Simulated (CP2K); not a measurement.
# CHCl2F (dichlorofluoromethane) at AM1

What is the vertical singlet–triplet gap of CHCl2F (dichlorofluoromethane) at AM1? 

Program for the calculation: CP2K 2026.2.

6 further runs of the same task are left out: 3 that didn't finish, 3 set aside as unsound or not needed.

**Measured values to compare with.**

From NIST CCCBDB, for the gas: dipole moment 1.29 D.

The results are compared with them further down.

## 1. The molecule

CHCl2F: 5 atoms, total charge 0, spin state singlet. SMILES: `FC(Cl)Cl`. The coordinates come from a PBE0-D4/def2-TZVP relaxation.

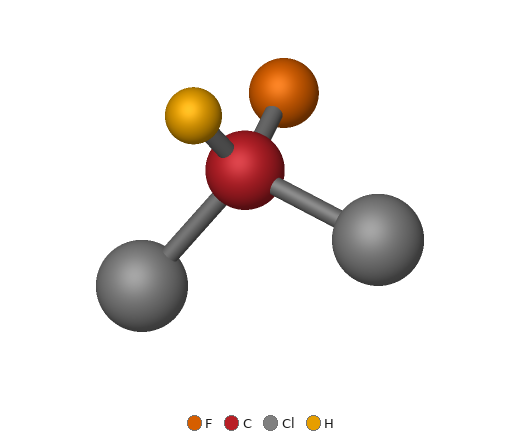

Viewed from a chosen angle; fluorine orange, carbon red, chlorine grey, hydrogen amber.

## 2. A single-point energy at AM1

Contents of qs.inp:

```
&FORCE_EVAL
 METHOD QS
 &DFT
  ! Quickstep
  &QS
   METHOD AM1
   EPS_DEFAULT 1.0E-10
   &SE
    &COULOMB
     CUTOFF [angstrom] 50
     RC_RANGE [angstrom] 0
    &END COULOMB
    &EXCHANGE
     CUTOFF [angstrom] 50
     RC_RANGE [angstrom] 0
    &END EXCHANGE
   &END SE
  &END QS
  &POISSON
   PERIODIC NONE
   POISSON_SOLVER ANALYTIC
  &END POISSON
  ! SCF settings
  &SCF
   SCF_GUESS ATOMIC
   EPS_SCF 1.0E-06
   MAX_SCF 80
   ADDED_MOS 8
   &DIAGONALIZATION
    ALGORITHM STANDARD
   &END DIAGONALIZATION
   &MIXING
    METHOD DIRECT_P_MIXING
    ALPHA 0.4
   &END MIXING
  &END SCF
  &PRINT
   &MOMENTS
    PERIODIC F
    REFERENCE COM
    MAX_MOMENT 1
   &END MOMENTS
   &MO ON
    ENERGIES T
    OCCUPATION_NUMBERS T
    NDIGITS 6
    &EACH
     QS_SCF 0
    &END EACH
    ADD_LAST NUMERIC
   &END MO
   &HIRSHFELD OFF
   &END HIRSHFELD
  &END PRINT
 &END DFT
 &SUBSYS
  &CELL
   ABC 14.6 14 14.4
   PERIODIC NONE
  &END CELL
  &COORD
   F     -0.590600     0.132500     1.230400
   C      0.006400     0.099400     0.030700
   Cl     1.459900    -0.886800     0.126900
   Cl    -1.120400    -0.525200    -1.167100
   H      0.294600     1.106400    -0.262500
  &END COORD
  &TOPOLOGY
   &CENTER_COORDINATES
   &END CENTER_COORDINATES
  &END TOPOLOGY
 &END SUBSYS
&END FORCE_EVAL

&GLOBAL
 PROJECT_NAME qs
 RUN_TYPE ENERGY
 PRINT_LEVEL MEDIUM
&END GLOBAL
```

Command:

```
OMP_NUM_THREADS=1 cp2k.psmp -i qs.inp > qs.out 2>&1
```

The log of the run:

```text
CP2K| version string:                                       CP2K version 2026.2
[...]
 GLOBAL| Method name                                                        CP2K
[...]
 GLOBAL| Run type                                                         ENERGY
[...]
 *** WARNING in qs_environment.F:2210 :: More added MOs requested than     ***
 *** available. The full set of unoccupied MOs will be used. Use           ***
 *** 'ADDED_MOS -1' to always use all available MOs and to get rid of this ***
[...]
                             - Atoms:                                          5
[...]
                             - Spherical basis functions:                     17
[...]
 Number of electrons:                                                         26
[...]
     1 P_Mix/Diag. 0.40E+00    0.0     0.73230674       -46.9765681272 -4.70E+01
[...]
    17 DIIS/Diag.  0.11E-06    0.0     0.00000017       -50.5164831904 -2.93E-12
  *** SCF run converged in    17 steps ***
  Core-core repulsion energy [eV]:                           1569.88248694812796
  Core Hamiltonian energy [eV]:                             -2261.35028687726754
  Two-electron integral energy [eV]:                        -1366.31123049635153
  Electronic energy [eV]:                                   -2944.50590212544330
  Total energy [eV]:                                        -1374.62341517731556
  Atomic reference energy [eV]:                              1371.90291199518856
  Heat of formation [kcal/mol]:                               -62.73629872885774
[...]
 SE_DIPOLE| Moment [Debye]         -0.38416881      -1.26759611       0.41183501
 SE_DIPOLE| Derivative [a.u.]       0.00000000       0.00000000       0.00000000
 ENERGY| Total FORCE_EVAL ( QS ) energy [hartree]            -50.516483190402482
[...]
```

Wall time 0.93 s (1 thread of Intel Xeon Platinum 8488C (Sapphire Rapids), shared host); peak memory 0.25 GiB.

## 3. The triplet

Contents of calc.inp:

```
&GLOBAL
   PROJECT_NAME calc
   RUN_TYPE ENERGY
   PRINT_LEVEL MEDIUM
&END GLOBAL

&FORCE_EVAL
   METHOD QS
   &DFT
      MULTIPLICITY 3
      SPIN_POLARIZED T
      # Quickstep
      &QS
         METHOD AM1
         EPS_DEFAULT 1.0E-10
         &SE
            &COULOMB
               CUTOFF [angstrom] 50
               RC_RANGE [angstrom] 0
            &END COULOMB
            &EXCHANGE
               CUTOFF [angstrom] 50
               RC_RANGE [angstrom] 0
            &END EXCHANGE
         &END SE
      &END QS
      # no periodic images
      &POISSON
         PERIODIC NONE
         POISSON_SOLVER ANALYTIC
      &END POISSON
      &SCF
         SCF_GUESS ATOMIC
         EPS_SCF 1.0E-06
         MAX_SCF 80
         ADDED_MOS 8
         &DIAGONALIZATION
            ALGORITHM STANDARD
         &END DIAGONALIZATION
         &MIXING
            METHOD DIRECT_P_MIXING
            ALPHA 0.4
         &END MIXING
      &END SCF
      &PRINT
         &MOMENTS
            PERIODIC F
            REFERENCE COM
            MAX_MOMENT 1
         &END MOMENTS
         &MO ON
            ENERGIES T
            OCCUPATION_NUMBERS T
            NDIGITS 6
            &EACH
               QS_SCF 0
            &END EACH
            ADD_LAST NUMERIC
         &END MO
         &HIRSHFELD OFF
         &END HIRSHFELD
      &END PRINT
   &END DFT
   # atoms, cell and kinds
   &SUBSYS
      # vacuum box
      &CELL
         ABC 14.6 14 14.4
         PERIODIC NONE
      &END CELL
      &COORD
         F     -0.590600     0.132500     1.230400
         C      0.006400     0.099400     0.030700
         Cl     1.459900    -0.886800     0.126900
         Cl    -1.120400    -0.525200    -1.167100
         H      0.294600     1.106400    -0.262500
      &END COORD
      &TOPOLOGY
         &CENTER_COORDINATES
         &END CENTER_COORDINATES
      &END TOPOLOGY
   &END SUBSYS
&END FORCE_EVAL
```

Command:

```
OMP_NUM_THREADS=1 cp2k.psmp -i calc.inp -o calc.out
```

The log of the run:

```text
CP2K| version string:                                       CP2K version 2026.2
[...]
 GLOBAL| Method name                                                        CP2K
[...]
 GLOBAL| Run type                                                         ENERGY
[...]
 *** WARNING in qs_environment.F:2191 :: More ADDED_MOs requested for beta ***
 *** spin than available.                                                  ***
 *** WARNING in qs_environment.F:2210 :: More added MOs requested than     ***
 *** available. The full set of unoccupied MOs will be used. Use           ***
 *** 'ADDED_MOS -1' to always use all available MOs and to get rid of this ***
[...]
                             - Atoms:                                          5
[...]
                             - Spherical basis functions:                     17
[...]
 Number of electrons:                                                         14
[...]
     1 P_Mix/Diag. 0.40E+00    0.0     0.43983214       -46.9765681272 -4.70E+01
[...]
    38 DIIS/Diag.  0.31E-06    0.0     0.00000047       -50.3589469018 -6.64E-12
  *** SCF run converged in    38 steps ***
  Core-core repulsion energy [eV]:                           1569.88248694812796
  Core Hamiltonian energy [eV]:                             -2255.46408358992403
  Two-electron integral energy [eV]:                        -1369.51007622743759
  Electronic energy [eV]:                                   -2940.21912170364294
  Total energy [eV]:                                        -1370.33663475551475
  Atomic reference energy [eV]:                              1371.90291199518856
  Heat of formation [kcal/mol]:                                36.11921406522987
[...]
 SE_DIPOLE| Moment [Debye]         -0.46733401      -1.86524112       0.41054719
 SE_DIPOLE| Derivative [a.u.]       0.00000000       0.00000000       0.00000000
 ENERGY| Total FORCE_EVAL ( QS ) energy [hartree]            -50.358946901752176
[...]
```

Run time: 0.95 s. Hardware: 1 thread of Intel Xeon Platinum 8488C (Sapphire Rapids), shared host; peak memory 0.25 GiB.

## 4. Outcome

At AM1:

| quantity | value |
| --- | --- |
| singlet: total energy | -50.51648 Eh |
| singlet: dipole moment | 1.39 D |
| singlet: HOMO energy | -12.07 eV |
| singlet: LUMO energy | -0.23 eV |
| singlet: HOMO–LUMO gap | 11.84 eV |
| singlet: heat of formation | -62.7 kcal/mol |
| triplet: total energy | -50.35895 Eh |
| triplet: dipole moment | 1.97 D |
| triplet: HOMO energy (highest over α and β) | -8.00 eV |
| triplet: LUMO energy (lowest over α and β) | -4.73 eV |
| triplet: heat of formation | 36.1 kcal/mol |
| vertical energy of the triplet above the singlet | 4.287 eV |

What this shows: At this shape the triplet lies 4.29 eV (414 kJ/mol) above the singlet. Experiment gives 1.29 D for the dipole moment (NIST CCCBDB), so the computed value is 0.10 D (8 %) too high.
